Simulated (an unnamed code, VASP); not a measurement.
**RbBr: VASP beside the unnamed code**

Wanted: the spread between two codes on one cell, functional and k mesh. The cell comes out of the VASP series on this material, whose earlier steps may have relaxed, scaled or displaced it; both programs get it as it stands.

Program: the unnamed code. Level of theory: plane waves, with VASP 6.6.1 beside it; relaxation of cell and atoms at r2SCAN with rVV10. Results are calculated unless marked as measured.

## Step 1: Set-up

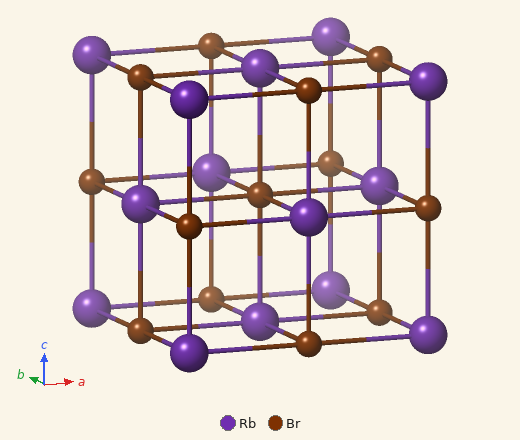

The starting structure, seen slightly off an axis (rubidium purple, bromine brown). This picture shows the conventional cell, with its axes. Some periodic images of atoms are drawn too.

Coordinates:

```xyz
2
Lattice="0.0000 3.4280 3.4280 3.4280 0.0000 3.4280 3.4280 3.4280 0.0000" Properties=species:S:1:pos:R:3 pbc="T T T"
Rb    0.0000    0.0000    0.0000
Br    3.4280    3.4280    3.4280
```

## Step 2: VASP: relaxation of cell and atoms, r2SCAN with rVV10

The relaxed volume is the usual yardstick between codes: its relative difference is about their pressure difference at one cell divided by the bulk modulus.

Lines of VASP's logs that name or quote its potential files are left out.

File INCAR:

```
SYSTEM = RbBr
PREC = Accurate
ENCUT = 450
EDIFF = 1E-06
NELM = 100
ISMEAR = 0
SIGMA = 0.03
LREAL = .FALSE.
ALGO = Normal
METAGGA = R2SCAN
LUSE_VDW = .TRUE.
IVDW_NL = 2
BPARAM = 11.95
CPARAM = 0.0093
LASPH = .TRUE.
NBANDS = 14
LORBIT = 11
LWAVE = .FALSE.
LCHARG = .FALSE.
KPAR = 4
IBRION = 2
NSW = 50
ISIF = 3
EDIFFG = -0.006
```

File POSCAR:

```
RbBr
1.0
    0.0000000000      3.4279667368      3.4279667368
    3.4279667368      0.0000000000      3.4279667368
    3.4279667368      3.4279667368      0.0000000000
Rb Br
1 1
Direct
    0.0000000000      0.0000000000      0.0000000000
    0.5000000000      0.5000000000      0.5000000000
```

File KPOINTS:

```
Automatic mesh
0
Gamma
6 6 6
0 0 0
```

PAW data sets: Rb_sv and Br (PBE family, release 64).

On the command line:

```
$ mpirun -np 4 vasp_std
```

Numbers of over 12 decimals in the logs are rounded to 6 here.

Output:

```text
[banner, memory and clock lines left out]
running    4 mpi-ranks, on    1 nodes
 distrk:  each k-point on    1 cores,    4 groups
 distr:  one band on    1 cores,    1 groups

 POSCAR found type information on POSCAR RbBr
 POSCAR found :  2 types and       2 ions
|                                                                             |
|               ----> ADVICE to this user running VASP <----                  |
|                                                                             |
|     You have switched on vdW-DFT.                                           |
|     This routine was written and supplied by Jiri Klimes. We recommend      |
|     that you carefully read and cite the following publications:            |
|       J. Klimes, D.R. Bowler, A. Michelides                                 |
|          J. Phys.: Cond Matt. 22 022201 (2010)                              |
|       J. Klimes, D.R. Bowler, A. Michelides                                 |
|          Phys. Rev. B. 83, 195131 (2011)                                    |
|     and references therein.                                                 |
|                                                                             |

|                                                                             |
|               ----> ADVICE to this user running VASP <----                  |
|                                                                             |
|     You enforced a specific xc type in the INCAR file but a different       |
|     [... a line on the potential file left out ...]
|     I HOPE YOU KNOW WHAT YOU ARE DOING!                                     |
|                                                                             |

 LDA part: xc-table for (None), standard interpolation
 POSCAR, INCAR and KPOINTS ok, starting setup
 FFT: planning ... GRIDC
 FFT: planning ... GRID_SOFT
 FFT: planning ... GRID
 WAVECAR not read
 entering main loop
       N       E                     dE             d eps       ncg     rms          rms(c)
Total rVV10 correction in eV:      0.4504082    17.0030067
Total rVV10 correction in eV:      0.4504082    17.0030067
Total rVV10 correction in eV:      0.4504082    17.0030067
Total rVV10 correction in eV:      0.4504082    17.0030067
DAV:   1     0.531964592885E+02    0.53196E+02   -0.62024E+03   448   0.888E+02
DAV:   2    -0.291555106156E+02   -0.82352E+02   -0.74903E+02   608   0.164E+02
DAV:   3    -0.350581407224E+02   -0.59026E+01   -0.58607E+01   602   0.473E+01
DAV:   4    -0.352282373274E+02   -0.17010E+00   -0.16998E+00   668   0.754E+00
DAV:   5    -0.352295786761E+02   -0.13413E-02   -0.13413E-02   602   0.647E-01    0.232E+00
Total rVV10 correction in eV:      0.4650987    17.0030066
Total rVV10 correction in eV:      0.4650987    17.0030066
Total rVV10 correction in eV:      0.4650987    17.0030066
Total rVV10 correction in eV:      0.4650987    17.0030066
DAV:   6    -0.306788785390E+02    0.45507E+01   -0.10438E+00   708   0.663E+00    0.182E+00
Total rVV10 correction in eV:      0.4888557    17.0030066
Total rVV10 correction in eV:      0.4888557    17.0030066
Total rVV10 correction in eV:      0.4888557    17.0030066
Total rVV10 correction in eV:      0.4888557    17.0030066
DAV:   7    -0.306397701915E+02    0.39108E-01   -0.26179E-01   550   0.273E+00    0.760E-01
Total rVV10 correction in eV:      0.4895578    17.0030066
Total rVV10 correction in eV:      0.4895578    17.0030066
Total rVV10 correction in eV:      0.4895578    17.0030066
Total rVV10 correction in eV:      0.4895578    17.0030066
DAV:   8    -0.306448516030E+02   -0.50814E-02   -0.14042E-02   490   0.823E-01    0.447E-01
Total rVV10 correction in eV:      0.4980690    17.0030066
Total rVV10 correction in eV:      0.4980690    17.0030066
Total rVV10 correction in eV:      0.4980690    17.0030066
Total rVV10 correction in eV:      0.4980690    17.0030066
DAV:   9    -0.306510841340E+02   -0.62325E-02   -0.64587E-03   472   0.702E-01    0.110E-01
Total rVV10 correction in eV:      0.4985572    17.0030066
Total rVV10 correction in eV:      0.4985572    17.0030066
Total rVV10 correction in eV:      0.4985572    17.0030066
Total rVV10 correction in eV:      0.4985572    17.0030066
DAV:  10    -0.306511734485E+02   -0.89315E-04   -0.31034E-04   580   0.105E-01    0.480E-02
Total rVV10 correction in eV:      0.4992821    17.0030066
Total rVV10 correction in eV:      0.4992821    17.0030066
Total rVV10 correction in eV:      0.4992821    17.0030066
Total rVV10 correction in eV:      0.4992821    17.0030066
DAV:  11    -0.306513052387E+02   -0.13179E-03   -0.12546E-04   472   0.102E-01    0.561E-03
Total rVV10 correction in eV:      0.4993145    17.0030066
Total rVV10 correction in eV:      0.4993145    17.0030066
Total rVV10 correction in eV:      0.4993145    17.0030066
Total rVV10 correction in eV:      0.4993145    17.0030066
DAV:  12    -0.306513050986E+02    0.14012E-06   -0.31909E-06   564   0.154E-02
Total rVV10 correction in eV:      0.4994037    17.0030066
Total rVV10 correction in eV:      0.4994037    17.0030066
Total rVV10 correction in eV:      0.4994037    17.0030066
Total rVV10 correction in eV:      0.4994037    17.0030066
Total rVV10 correction in eV:      0.4993778    17.0030066
Total rVV10 correction in eV:      0.4993778    17.0030066
Total rVV10 correction in eV:      0.4993778    17.0030066
Total rVV10 correction in eV:      0.4993778    17.0030066
   1 F= -.30651305E+02 E0= -.30651305E+02  d E =-.306513E+02
 curvature:   0.00 expect dE= 0.000E+00 dE for cont linesearch  0.000E+00
 trial: gam= 0.00000 g(F)=  0.174E-60 g(S)=  0.321E-06 ort = 0.000E+00 (trialstep = 0.100E+01)
 search vector abs. value=  0.322E-06
 reached required accuracy - stopping structural energy minimisation
```

Parts of OUTCAR (step 2):

```text
ion  position               nearest neighbor table
   1  0.000  0.000  0.000-   2 3.43   2 3.43   2 3.43   2 3.43   2 3.43   2 3.43
   2  0.500  0.500  0.500-   1 3.43   1 3.43   1 3.43   1 3.43   1 3.43   1 3.43

  LATTYP: Found a face centered cubic cell.
 ALAT       =     6.8559334736

 Subroutine GETGRP returns: Found 48 space group operations
 (whereof 48 operations were pure point group operations)

The static configuration has the point symmetry O_h .

 Found     16 irreducible k-points:

   k-points           NKPTS =     16   k-points in BZ     NKDIM =     16   number of bands    NBANDS=     14

   dimension x,y,z NGX =    36 NGY =   36 NGZ =   36
   dimension x,y,z NGXF=    72 NGYF=   72 NGZF=   72

   ENCUT  =  450.0 eV  33.07 Ry    5.75 a.u.   8.39  8.39  8.39*2*pi/ulx,y,z

   NELECT =      16.0000    total number of electrons

 k-points in reciprocal lattice and weights: Automatic mesh
   0.00000000  0.00000000  0.00000000       0.005
   0.16666667  0.00000000  0.00000000       0.037
   0.33333333  0.00000000  0.00000000       0.037
   0.50000000  0.00000000  0.00000000       0.019
   0.16666667  0.16666667  0.00000000       0.028
   0.33333333  0.16666667  0.00000000       0.111
   0.50000000  0.16666667  0.00000000       0.111
  -0.33333333  0.16666667  0.00000000       0.111
  -0.16666667  0.16666667  0.00000000       0.056
[...]
-0.33333333  0.33333333  0.16666667       0.111
  -0.33333333  0.50000000  0.16666667       0.056

 average (electrostatic) potential at core
       1 -43.0537       2 -69.6499

 E-fermi :  -1.9742

 k-point     1 :       0.0000    0.0000    0.0000
  band No.  band energies     occupation
    ...
      4     -10.8290      2.00000
      5     -10.8290      2.00000
      6      -2.1752      2.00000
      7      -2.1752      2.00000
      8      -2.1752      2.00000
      9       2.6776      0.00000
     10       5.6478      0.00000
     11       5.6478      0.00000
     12       5.6478      0.00000
     13       6.7519      0.00000
    ...

 k-point     2 :       0.1667    0.0000    0.0000
  band No.  band energies     occupation
    ...
      4     -10.8306      2.00000
      5     -10.8160      2.00000
      6      -2.4733      2.00000
      7      -2.2683      2.00000
      8      -2.2683      2.00000
      9       3.3139      0.00000
     10       5.4387      0.00000
     11       5.9907      0.00000
     12       5.9907      0.00000
     13       7.1687      0.00000
    ...

 k-point     3 :       0.3333    0.0000    0.0000
  band No.  band energies     occupation
    ...
      4     -10.8339      2.00000
      5     -10.7903      2.00000
      6      -2.9562      2.00000
      7      -2.4433      2.00000
      8      -2.4433      2.00000
      9       4.5144      0.00000
     10       5.5612      0.00000
     11       6.9489      0.00000
     12       6.9489      0.00000
     13       8.2007      0.00000
    ...

  Total        0.0021075      0.0021075      0.0021075      0.0000000      0.0000000     -0.0000000
  in kB        0.0419118      0.0419118      0.0419118      0.0000000      0.0000000     -0.0000000
  external PRESSURE =       0.0419118 kB  Pullay stress =       0.0000000 kB

  energy-cutoff  :      450.00
  volume of cell :       80.56
      direct lattice vectors                 reciprocal lattice vectors
     0.000000000  3.427966737  3.427966737    -0.145859058  0.145859058  0.145859058
     3.427966737  0.000000000  3.427966737     0.145859058 -0.145859058  0.145859058
     3.427966737  3.427966737  0.000000000     0.145859058  0.145859058 -0.145859058

 POSITION                                       TOTAL-FORCE (eV/Angst)
 -----------------------------------------------------------------------------------
      0.00000      0.00000      0.00000        -0.000000      0.000000     -0.000000
      3.42797      3.42797      3.42797         0.000000     -0.000000      0.000000
 -----------------------------------------------------------------------------------
    total drift:                                0.000000      0.000000      0.000000

  FREE ENERGIE OF THE ION-ELECTRON SYSTEM (eV)
  ---------------------------------------------------
  free  energy   TOTEN  =       -30.6513050986 eV

  energy  without entropy=      -30.6513050986  energy(sigma->0) =      -30.65130510

 reached required accuracy - stopping structural energy minimisation

 total charge
# of ion       s       p       d       tot
------------------------------------------
    1        1.941   5.409   0.021   7.371
    2        1.594   3.329   0.001   4.924
--------------------------------------------------
tot          3.535   8.738   0.022  12.295

[... 3 further parts left out ...]
```

CONTCAR:

```
RbBr
   1.00000000000000
     0.0000000000000000    3.4279667368000002    3.4279667368000002
     3.4279667368000002    0.0000000000000000    3.4279667368000002
     3.4279667368000002    3.4279667368000002    0.0000000000000000
  Rb              Br
     1     1
Direct
     0.0000000000000000    0.0000000000000000    0.0000000000000000
     0.5000000000000000    0.5000000000000000    0.5000000000000000
```

[end of part 1 of 2]

[Lines on the potential files, build, host, timing and source positions are cut from VASP's logs without a mark.]

[Logs are printed without paths, hosts, clocks, repeated set-up lines and the standing remarks that a program may print on its own settings, such as how far it seeks lower states.]

[Hosts, paths, dates, database ids (printed as entryN), source tags and the programs' standing remarks are cut or masked in the printed files.]
